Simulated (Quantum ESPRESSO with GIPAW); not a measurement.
# Chemical-shift anisotropy of ⁸⁹Y in KY₃F₁₀

KY₃F₁₀ in the trigonal space group R3m. GIPAW with PBEsol, as programmed for Quantum ESPRESSO, gave the shielding tensors, after the atoms had been relaxed in the given cell. The plot shows what the Y site would give in a powder that doesn't spin, from the shielding tensor alone; couplings to other nuclei are left out, and 4.3 ppm of broadening is added. No reference line is used, so all values count from the isotropic shift.

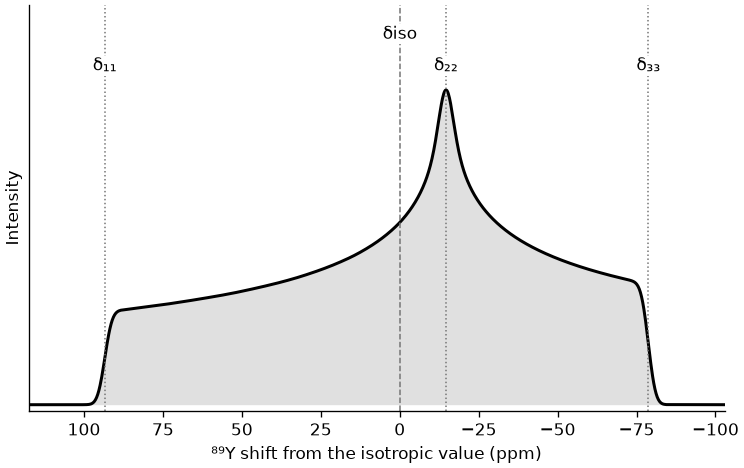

## Questions

1. At which shifts do the tensor's principal values lie?
2. Where would the line stand under fast magic-angle spinning?
3. How large is the span?

## Answers

1. 93.4, −14.6 and −78.8 ppm: the two ends and the peak between them.
2. At zero, their mean.
3. 172.2 ppm.

Each Y atom has seven F at 2.14 to 2.71 Å. NMR of KY₃F₁₀ has been measured on another structure (Fm3̄m).

Values given without a source come from calculations.

Measured cost of this study's runs, whether or not they are used above (PBEsol, KY3F10, 14 atoms, k-mesh 3×3×3, cutoff 55 Ry), all on 4 MPI ranks of Arm Neoverse V2, shared host:

| program | run | wall time |
| --- | --- | --- |
| Quantum ESPRESSO | SCF | 50 s |
| Quantum ESPRESSO's gipaw.x | NMR shieldings | 8.9 min |

Each time is that of one step. Some steps read the files of earlier runs, which need not all be listed here.

[This study's Quantum ESPRESSO runs used a patched development version (8.0dev).]
